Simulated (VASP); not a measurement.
# Where the states of PbAu₂ lie

PbAu₂ (space group Fd3̄m, No. 227), with a = 7.949 Å. A PBEsol calculation by VASP (6 × 6 × 6 k-points). The cell was relaxed with PBEsol. Zero is the Fermi level.

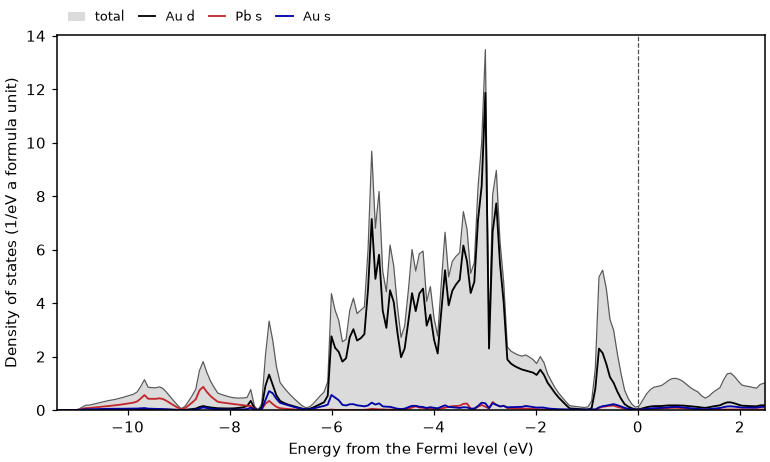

At the Fermi level there are 0.11 states per eV and formula unit. The Fermi level lies in a dip, since the 2 eV below it average 1.4. Free of electron–phonon enhancement, the electronic heat capacity that goes with it has γ = 0.25 mJ/(mol K²). The filled states reach without a break from zero down to about −10.9 eV and hold 26 electrons a formula unit; taken together they are mostly Au d (about 65 %). Of the uppermost eV alone Au d makes up only about 40 %. The run's other 10 electrons a formula unit lie deeper. Shares are parts of the total, and like the curves by orbital they count only what lies inside spheres round the atoms. Spin–orbit coupling is left out; with Pb and Au in the crystal it would split and shift some of these bands. PbAu₂ is reported in other crystal structures too.

Cost of the run (VASP, SCF and DOS, PBEsol, PbAu2, 6 atoms, k-mesh 6×6×6, cutoff 400 eV): 27 s of wall time on 4 MPI ranks of Intel Xeon Platinum 8259CL at 2.50GHz (Skylake/Cascade Lake), shared host.
